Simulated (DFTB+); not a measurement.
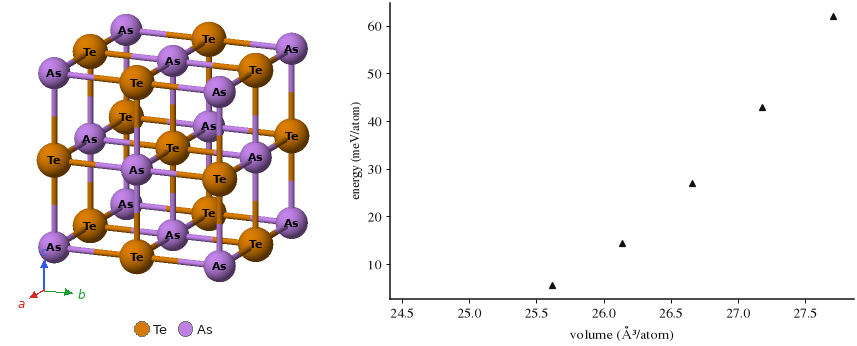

The picture above shows the energy against volume for TeAs, space group Fm-3m (No. 225). The conventional cell is drawn beside the plot.

Cell as given: a = 4.197 Å, b = 4.197 Å, c = 4.197 Å, α = 60.00°, β = 60.00°, γ = 60.00°; 2 atoms.

How it was computed, with DFTB+ 25.1: tight-binding or semiempirical theory, no spin polarisation; energies at scaled volumes of the given cell, shape and fractions fixed, counted from the fit's minimum, third-order Birch-Murnaghan fit. Level: GFN2-xTB.

k mesh 3×3×3; occupations Fermi–Dirac; smearing width 0.05 eV; potentials the method's own minimal valence basis; program settings supercell 2,2,2, atoms in supercell 16.

The points at volume 24.57 Å³/atom and 25.09 Å³/atom are left out of the plot. What values does the calculation give there?

| volume (Å³/atom) | energy (meV/atom) |
| --- | --- |
| 24.57 | 0.61 |
| 25.09 | 0.49 |

Keep in mind: older periodic electrostatics; periodic multipoles.

Cost: 8 timed runs behind this took 6.9 to 53 s of wall time each (median 7.6 s), on one thread of Intel Xeon 6975P-C (Granite Rapids). Launch command: `dftb+ > dftb.out`. The hosts were shared with other jobs, which can slow a run.
